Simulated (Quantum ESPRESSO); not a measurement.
# Core-hole calculation of the Si L₃ edge in SiO2 (Quartz, P3_121), part 3 of 4

Aim: the near-edge shape at the Si L₃ edge of SiO2 (Quartz, P3_121), and what the core hole does to it.

Quantum ESPRESSO 7.5; X-ray absorption near-edge structure, plane-wave PAW PBE, one-electron final states by a Lanczos continued fraction.

So far. Step 2 (Ground state of the crystal): The mesh shows a gap of 6.00 eV, so the hole is first treated in a charged cell, without the excited electron. Step 3 (Spectrum without a core hole, Si atom 1): Main maxima below 24 eV (height): 6.2 eV (1.30), 9.4 eV (1.40), 18.8 eV (1.42), 19.8 eV (1.34), 22.1 eV (1.71) and 23.4 eV (1.79). At an L edge the dipole rule allows s and d final states: the first features are the absorber's empty s states, and d weight takes over some eV higher.

## (8) Spectrum with FCH, Si atom 1

The Lanczos recursion gives the spectrum without computing empty bands; each polarisation needs a run of its own on the full k mesh. xe0 is set between filled and empty states, and states below it are cut. The file of filecore holds the core orbital, taken from the hole-free data set.

xspectra.in reads:

```
&input_xspectra
   calculation='xanes_dipole', edge='L3'
   prefix='x', outdir='tmp', xiabs=1, xe0=5.5015
   xonly_plot=.false., x_save_file='xanes.sav'
   xniter=3000, xcheck_conv=20, xerror=0.005
   xcoordcrys=.false., xepsilon(1)=1, xepsilon(2)=0, xepsilon(3)=0
/
&plot
   xnepoint=413, xemin=-10, xemax=45, terminator=.true., cut_occ_states=.true.
   xgamma=0.4
/
&pseudos
   filecore='../Si.wfc'
/
&cut_occ
   cut_desmooth=0.1, cut_stepl=0.05, cut_stepu=0.05, cut_ierror=1e-5
/
5 5 4 0 0 0
```

xspectra_1.in, as its differences from xspectra.in of step 8:

```diff
@@ -5,3 +5,3 @@
    xniter=3000, xcheck_conv=20, xerror=0.005
-   xcoordcrys=.false., xepsilon(1)=1, xepsilon(2)=0, xepsilon(3)=0
+   xcoordcrys=.false., xepsilon(1)=0, xepsilon(2)=1, xepsilon(3)=0
 /
```

xspectra_2.in, as its differences from xspectra_1.in of step 8:

```diff
@@ -5,3 +5,3 @@
    xniter=3000, xcheck_conv=20, xerror=0.005
-   xcoordcrys=.false., xepsilon(1)=0, xepsilon(2)=1, xepsilon(3)=0
+   xcoordcrys=.false., xepsilon(1)=0, xepsilon(2)=0, xepsilon(3)=1
 /
```

Launch:

```bash
$ OMP_NUM_THREADS=1 mpirun --oversubscribe --bind-to none -np 8 xspectra.x -nk 8 -in xspectra.in > xspectra.out
```

What it wrote:

```text
     [... banner and references ...]
Reading input_file

     calculation: xanes_dipole

     xepsilon  [cartesian coordinates]:   1.000000   0.000000   0.000000

     xonly_plot: FALSE
        => complete calculation: Lanczos + spectrum plot

     filecore (core-wavefunction file): ../Si.wfc

     main plot parameters:
        cut_occ_states: TRUE
        gamma_mode:  constant
        -> using xgamma [eV]:  0.40
        xemin [eV]: -10.00
        xemax [eV]:  45.00
        xnepoint:  413
        xe0 [eV]:   5.501500 (energy zero read in input file)

     WARNING: variable ef_r is obsolete

                      Reading SCF save directory: x.save

     tmp/x.save/

     Exchange-correlation= PBE
                           (   1   4   3   4   0   0   0)

     G-vector sticks info

                           Getting the Fermi energy

     From SCF save directory:
        ehomo [eV]:    2.8126 (highest occupied level)
        elumo [eV]:    8.1904 (lowest occupied level)
        ef    [eV]:    2.8126

     -> ef (in eV) will be written in x_save_file

                           Energy zero of the spectrum

     -> ef will NOT be used as energy zero of the spectrum
       (because xe0 read in input file)

     G-vector sticks info

     bravais-lattice index     =            0
     lattice parameter (alat)  =       9.2895  a.u.
     unit-cell volume          =     763.9073 (a.u.)^3
     number of atoms/cell      =            9
     number of atomic types    =            3
     number of electrons       =        48.00
     number of Kohn-Sham states=           28
     kinetic-energy cutoff     =      47.0000  Ry
     charge density cutoff     =     360.0000  Ry
     Exchange-correlation= PBE
                           (   1   4   3   4   0   0   0)

     celldm(1)=   9.289516  celldm(2)=   0.000000  celldm(3)=   0.000000
     celldm(4)=   0.000000  celldm(5)=   0.000000  celldm(6)=   0.000000

     crystal axes: (cart. coord. in units of alat)
               a(1) = (   0.500000  -0.866025   0.000000 )
               a(2) = (  -0.500000  -0.866025   0.000000 )
               a(3) = (   0.000000   0.000000  -1.100350 )

     reciprocal axes: (cart. coord. in units 2 pi/alat)
               b(1) = (  1.000000 -0.577350  0.000000 )
               b(2) = ( -1.000000 -0.577350 -0.000000 )
               b(3) = (  0.000000 -0.000000 -0.908802 )

     PseudoPot. #1 for Si:     Pseudo is Projector augmented-wave + core cor, Zval =  5.0

     PseudoPot. #2 for Si:     Pseudo is Projector augmented-wave + core cor, Zval =  4.0

     ../pp/O.pbe-n-kjpaw.UPF
     Pseudo is Projector augmented-wave + core cor, Zval =  6.0
     Shape of augmentation charge: PSQ
     Using radial grid of 1095 points,  4 beta functions with:
                l(1) =   0
                l(2) =   0
                l(3) =   1
                l(4) =   1
     Q(r) pseudized with 0 coefficients

     atomic species   valence    mass     pseudopotential
     Sih               5.00     1.00000     Si( 1.00)
     Si                4.00     1.00000     Si( 1.00)
     O                 6.00     1.00000     O ( 1.00)

      2 Sym. Ops. (no inversion) found

   Cartesian axes

     site n.     atom                  positions (alat units)
         1        Sih    tau(   1) = (  -0.2651500  -0.4592533   0.0000000  )
         2        Si     tau(   2) = (   0.2348500  -0.4067721  -0.3667833  )
         3        Si     tau(   3) = (   0.0303000  -0.8660254  -0.7335666  )
         4        O      tau(   4) = (   0.2198000  -0.6339306  -0.6026250  )
         5        O      tau(   5) = (  -0.0609000  -0.3587077  -0.2358417  )
         6        O      tau(   6) = (  -0.1589000  -0.7394125  -0.9694083  )
         7        O      tau(   7) = (  -0.1589000  -0.9926383  -0.4977249  )
         8        O      tau(   8) = (   0.2198000  -1.0981202  -0.8645082  )
         9        O      tau(   9) = (  -0.0609000  -1.3733431  -0.1309416  )

     number of k points=   100

     Number of k-points >= 100: set verbosity='high' to print them.

     Dense  grid:    88081 G-vectors     FFT dimensions: (  60,  60,  64)

     Smooth grid:    33231 G-vectors     FFT dimensions: (  45,  45,  45)

     The potential is recalculated from file :
     tmp/x.save/charge-density

     Starting wfcs are   36 atomic wfcs
     Checking if some PAW data can be deallocated...

               Reading core wavefunction file for the absorbing atom

     ../Si.wfc successfully read

                              Attributing the PAW radii
                     for the absorbing atom [units: Bohr radius]

        PAW proj 1: r_paw(l= 0)= 2.70  (1.5*r_cut)
        PAW proj 2: r_paw(l= 0)= 2.70  (1.5*r_cut)
        PAW proj 3: r_paw(l= 1)= 2.70  (1.5*r_cut)
        PAW proj 4: r_paw(l= 1)= 2.70  (1.5*r_cut)
        PAW proj 5: r_paw(l= 2)= 2.70  (1.5*r_cut)
        PAW proj 6: r_paw(l= 2)= 2.70  (1.5*r_cut)

        NB: The calculation will not necessary use all these r_paw values.
            - For a edge in the electric-dipole approximation,
              only the r_paw(l=1) values are used.
            - For a K edge in the electric-quadrupole approximation,
              only the r_paw(l=2) values are used.

            - For a L2 or L3 edge in the electric-quadrupole approximation,

              all projectors (s, p and d) are used.

     init_gipaw_1: projectors nearly linearly dependent:
     ntyp =  1, l/n1/n2 =  2 2 1  0.99907450
     init_gipaw_1: projectors nearly linearly dependent:
     ntyp =  2, l/n1/n2 =  2 2 1  0.99930216

                          Starting XANES calculation
                     in the electric dipole approximation
     Method of calculation based on the Lanczos recursion algorithm
        - STEP 1: Construction of a kpoint-dependent Lanczos basis,
          in which the Hamiltonian is tridiagonal (each 'iter'
          corresponds to the calculation of one more Lanczos vector)
        - STEP 2: Calculation of the cross-section as a continued fraction
          averaged over the k-points.

     ... Begin STEP 1 ...

        Radial transition matrix element(s) used in the calculation of the
        initial vector of the Lanczos basis (|tilde{phi}_abs> normalized)
l =  2    Radial matrix element proj. ( 1)=    0.36411155
l =  2    Radial matrix element proj. ( 2)=    0.37853907
l =  0    Radial matrix element proj. ( 1)=    0.21547349
l =  0    Radial matrix element proj. ( 2)=    0.11042555
NB: the    13 k-point are not all listed below because npool=  8

               Lanczos Number                 1  of            4

        |-------------------------------------------------------------
        ! k-point #     1:  ( 0.0000, -0.0000,  0.0000),  0.0200,   1
        |-------------------------------------------------------------
        |   Norm of the initial Lanczos vector: 0.25456812E+00
        |   Estimated error at iter     20:   1.00319394
        |   Estimated error at iter     40:   0.20124529
        |   Estimated error at iter     60:   0.28633391
        |   Estimated error at iter     80:   0.12958441
        |   Estimated error at iter    100:   0.13591331
[...]
!   => CONVERGED at iter    520 with error=  0.00419430
        |-------------------------------------------------------------
        ! k-point #     2:  ( 0.0000, -0.0000, -0.2272),  0.0200,   1
        |-------------------------------------------------------------
        |   Norm of the initial Lanczos vector: 0.25456777E+00
[...]
|   Estimated error at iter    500:   0.00791454
        |   Estimated error at iter    520:   0.00587734
        |   Estimated error at iter    540:   0.00978879
        !   => CONVERGED at iter    560 with error=  0.00488879
        |-------------------------------------------------------------
     [... 49 further k-points ...]
        ! k-point #    13:  (-0.6000, -0.3464,  0.0000),  0.0200,   1
        |-------------------------------------------------------------
        |   Norm of the initial Lanczos vector: 0.25456934E+00

     Results of STEP 1 successfully written in x_save_file
     x_save_file name:
     ->  xanes.sav
     x_save_file version:  2

     ... End STEP 1 ...

     ... Begin STEP 2 ...

     The spectrum is calculated using the following parameters:
        xe0 [eV]:    5.5015
        the occupied states are elimintate from the spectrum
        xemin [eV]: -10.00
        xemax [eV]:  45.00
        xnepoint:  413
        constant broadening parameter [eV]:    0.400
        Core level energy [eV]:  -99.20
         (from electron binding energy of neutral atoms in X-ray data booklet)

     Cross-section successfully written in xanes.dat

     ... End STEP 2 ...

                                END JOB XSpectra
```

The job ended after 4.5 min (8 MPI ranks of Arm Neoverse V1, shared host; peak memory 0.12 GiB; 36 min of CPU time).

The Si L₃ spectrum, Si atom 1, full core hole (charged cell) (energy from the lowest empty level; intensity scaled to a mean of 1 over the first 20 eV; the points at xe0, where the cut of filled states can leave a spike, are interpolated; polarised curves are means over the symmetry-equivalent atoms):

```tsv
E (eV)	isotropic	ε ⊥ c	ε ∥ c
-2.0	0.04	0.04	0.04
-0.5	0.10	0.10	0.10
1.0	0.57	0.58	0.56
2.5	1.23	1.26	1.16
4.0	0.79	0.77	0.85
5.5	0.67	0.68	0.67
7.0	0.70	0.69	0.73
8.5	1.25	1.30	1.15
10.0	1.20	1.18	1.23
11.5	0.86	0.78	1.01
13.0	0.77	0.76	0.79
14.5	0.84	0.92	0.68
16.0	1.02	1.04	0.99
17.5	1.25	1.25	1.26
19.0	1.67	1.63	1.74
20.5	1.76	1.74	1.78
22.0	1.67	1.67	1.67
23.5	1.50	1.45	1.58
25.0	1.57	1.56	1.61
26.5	1.50	1.58	1.34
28.0	1.33	1.38	1.25
29.5	1.18	1.16	1.20
31.0	1.23	1.20	1.28
```

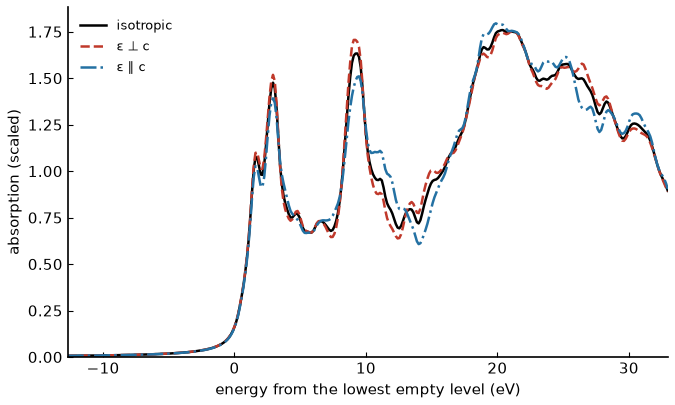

The Si L₃ edge, Si atom 1, full core hole (charged cell): main maxima at 2.9, 9.3 and 20.4 eV.

Main maxima below 24 eV (height): 1.7 eV (1.07), 2.9 eV (1.48), 6.5 eV (0.73), 9.3 eV (1.63), 13.3 eV (0.80) and 20.4 eV (1.76). 

The hole costs E(hole) − E(ground) = 96.62 eV, and the lowest empty level of the hole cell lies at 8.19 eV, which puts the zero at 104.81 eV. Two terms are added: -0.84 eV, since the hole is spin-paired here and a spin-polarised one costs that much less in the free atom (computed apart); −0.20 eV, a third of the tabulated L₂–L₃ splitting, since the scalar-relativistic hole is their mean. The photon energy is then 103.76 eV. The tabulated edge of the element is 99.2 eV. The functional and the charged cell's background leave an error of a few eV in such absolute values.

## (9) Another broadening

The final state's lifetime shortens with energy, so measured features broaden above the edge; the saved Lanczos coefficients are redrawn with a width that grows.

xspectra_plot.in reads:

```
&input_xspectra
   calculation='xanes_dipole', edge='L3'
   prefix='x', outdir='tmp', xiabs=1, xe0=5.5015
   xonly_plot=.true., x_save_file='xanes.sav'
   xniter=3000, xcheck_conv=20, xerror=0.005
   xcoordcrys=.false., xepsilon(1)=1, xepsilon(2)=0, xepsilon(3)=0
/
&plot
   xnepoint=413, xemin=-10, xemax=45, terminator=.true., cut_occ_states=.true.
   gamma_mode='variable', gamma_energy(1)=4, gamma_energy(2)=25, gamma_value(1)=0.3, gamma_value(2)=2.5
/
&pseudos
   filecore='../Si.wfc'
/
&cut_occ
   cut_desmooth=0.1, cut_stepl=0.05, cut_stepu=0.05, cut_ierror=1e-5
/
5 5 4 0 0 0
```

Launch:

```bash
$ OMP_NUM_THREADS=1 xspectra.x -in xspectra_plot.in > xspectra_plot.out
```

What it wrote:

```text
     [... banner and references ...]
Reading input_file
     -------------------------------------------------------------------------

     calculation: xanes_dipole

     xonly_plot: TRUE
        => only the spectrum plot

     main plot parameters:
        cut_occ_states: TRUE
        gamma_mode:  variable
        -> first, constant up to point ( 4.00, 0.30) [eV]
        -> then, linear up to point (25.00, 2.50) [eV]
        -> finally, constant up to xemax
        xemin [eV]: -10.00
        xemax [eV]:  45.00
        xnepoint:  413
[...]
xemin [eV]: -10.00
        xemax [eV]:  45.00
        xnepoint:  413
        energy-dependent broadening parameter:
         -> first, constant up to point ( 4.00, 0.30) [eV]
         -> then, linear up to point (25.00, 2.50) [eV]
         -> finally, constant up to xemax
        Core level energy [eV]:  -99.20
         (from electron binding energy of neutral atoms in X-ray data booklet)

     Cross-section successfully written in xanes.dat

     -------------------------------------------------------------------------
                                END JOB XSpectra
     -------------------------------------------------------------------------
[key lines of the parts left out:]
Fermi level [eV]:   2.8126
```

Elapsed: 15 s, on 1 MPI rank; peak memory 0.05 GiB.

With a Lorentzian half width 0.3 eV up to 4 eV, rising linearly to 2.5 eV at 25 eV (counted from xe0, 2.7 eV below the zero used here), the maxima are 1.6 eV (1.19), 2.9 eV (1.43), 9.2 eV (1.24) and 20.8 eV (1.47).

## (10) Another broadening

The saved Lanczos coefficients are redrawn with another constant width, to see how the features depend on it.

xspectra_plot.in: that of step 9 with these lines changed.

```diff
@@ -9,3 +9,3 @@
    xnepoint=413, xemin=-10, xemax=45, terminator=.true., cut_occ_states=.true.
-   gamma_mode='variable', gamma_energy(1)=4, gamma_energy(2)=25, gamma_value(1)=0.3, gamma_value(2)=2.5
+   xgamma=0.15
 /
```

What it wrote:

```text
     [... banner and references ...]
Reading input_file
     -------------------------------------------------------------------------

     calculation: xanes_dipole

     xonly_plot: TRUE
        => only the spectrum plot

     main plot parameters:
        cut_occ_states: TRUE
        gamma_mode:  constant
        -> using xgamma [eV]:  0.15
        xemin [eV]: -10.00
        xemax [eV]:  45.00
        xnepoint:  413
        xe0 [eV]:   5.501500 (energy zero read in input file)

     WARNING: variable ef_r is obsolete

[...]
Using the following parameters:
        xe0 [eV]:    5.5015
        the occupied states are elimintate from the spectrum
        xemin [eV]: -10.00
        xemax [eV]:  45.00
        xnepoint:  413
        constant broadening parameter [eV]:    0.150
        Core level energy [eV]:  -99.20
         (from electron binding energy of neutral atoms in X-ray data booklet)

     Cross-section successfully written in xanes.dat

     -------------------------------------------------------------------------
                                END JOB XSpectra
     -------------------------------------------------------------------------
[key lines of the parts left out:]
Fermi level [eV]:   2.8126
```

Wall time 16 s (1 MPI rank); peak memory 0.05 GiB.

With a Lorentzian half width 0.15 eV, the maxima are 1.6 eV (1.48), 3.1 eV (1.96), 8.9 eV (1.95), 9.5 eV (1.94), 19.9 eV (1.87), 20.4 eV (1.82) and 21.5 eV (1.84).

## (11) Spectrum with FCH, other settings, Si atom 1

A test of how far the spectrum depends on this setting.

Changed against the first core-hole run: Lanczos tolerance from 0.005 to 0.1.

xspectra.in: that of step 8 with these lines changed.

```diff
@@ -4,3 +4,3 @@
    xonly_plot=.false., x_save_file='xanes.sav'
-   xniter=3000, xcheck_conv=20, xerror=0.005
+   xniter=3000, xcheck_conv=20, xerror=0.1
    xcoordcrys=.false., xepsilon(1)=1, xepsilon(2)=0, xepsilon(3)=0
@@ -17,2 +17,2 @@
 /
-5 5 4 0 0 0
+4 4 3 0 0 0
```

Launch:

```bash
$ OMP_NUM_THREADS=1 mpirun --oversubscribe --bind-to none -np 8 xspectra.x -nk 8 -in xspectra.in > xspectra.out
```

What it wrote:

```text
     [... banner and references ...]
Reading input_file

     calculation: xanes_dipole

     xepsilon  [cartesian coordinates]:   1.000000   0.000000   0.000000

     xonly_plot: FALSE
        => complete calculation: Lanczos + spectrum plot

     filecore (core-wavefunction file): ../Si.wfc

     main plot parameters:
        cut_occ_states: TRUE
        gamma_mode:  constant
        -> using xgamma [eV]:  0.40
        xemin [eV]: -10.00
        xemax [eV]:  45.00
        xnepoint:  413
        xe0 [eV]:   5.501500 (energy zero read in input file)

[...]
Results of STEP 1 successfully written in x_save_file
     x_save_file name:
     ->  xanes.sav
     x_save_file version:  2

     ... End STEP 1 ...

     ... Begin STEP 2 ...

     The spectrum is calculated using the following parameters:
        xe0 [eV]:    5.5015
        the occupied states are elimintate from the spectrum
        xemin [eV]: -10.00
        xemax [eV]:  45.00
        xnepoint:  413
        constant broadening parameter [eV]:    0.400
        Core level energy [eV]:  -99.20
         (from electron binding energy of neutral atoms in X-ray data booklet)

     Cross-section successfully written in xanes.dat

     ... End STEP 2 ...

                                END JOB XSpectra
```

The job ended after 43 s (8 MPI ranks; peak memory 0.12 GiB; 5.7 min of CPU time).

These settings depart from the first run's and aren't meant as converged.

This run also has another mesh (4×4×3 against 5×5×4), so the 4 % r.m.s. difference can't be laid on the changed setting alone. The highest intensity below 16 eV goes from 9.3 eV (1.63) to 9.2 eV (1.58).

```tsv
E (eV)	first run	this run
-2.0	0.04	0.04
-0.5	0.10	0.10
1.0	0.57	0.58
2.5	1.23	1.21
4.0	0.79	0.84
5.5	0.67	0.68
7.0	0.70	0.71
8.5	1.25	1.19
10.0	1.20	1.32
11.5	0.86	0.80
13.0	0.77	0.74
14.5	0.84	0.85
16.0	1.02	1.02
17.5	1.25	1.29
19.0	1.67	1.63
20.5	1.76	1.78
22.0	1.67	1.62
23.5	1.50	1.49
25.0	1.57	1.56
26.5	1.50	1.50
28.0	1.33	1.33
29.5	1.18	1.21
31.0	1.23	1.23
```

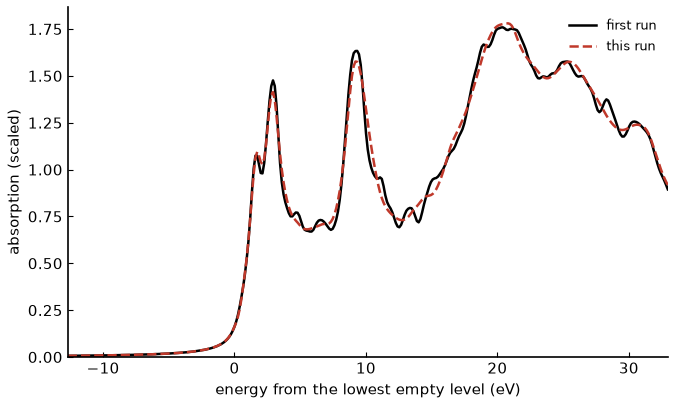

This run beside the first core-hole run.

[end of part 3 of 4]

[Banner, clock and machine lines of the logs are left out without a mark of their own.]

[Logs are printed without paths, hosts, clocks, repeated set-up lines and the standing remarks that a program may print on its own settings, such as how far it seeks lower states.]

[Hosts, paths, dates, database ids (printed as entryN), source tags and the programs' standing remarks are cut or masked in the printed files.]

[Lists of maxima count a maximum above −3 eV only where it reaches 4 % of the highest in the window and stands out from its surroundings by 2 % of it (1.5 % where it reaches 55 %); shoulders and weaker maxima are passed over, and of the rest the first, up to two pre-edge ones and the few strongest are named.]
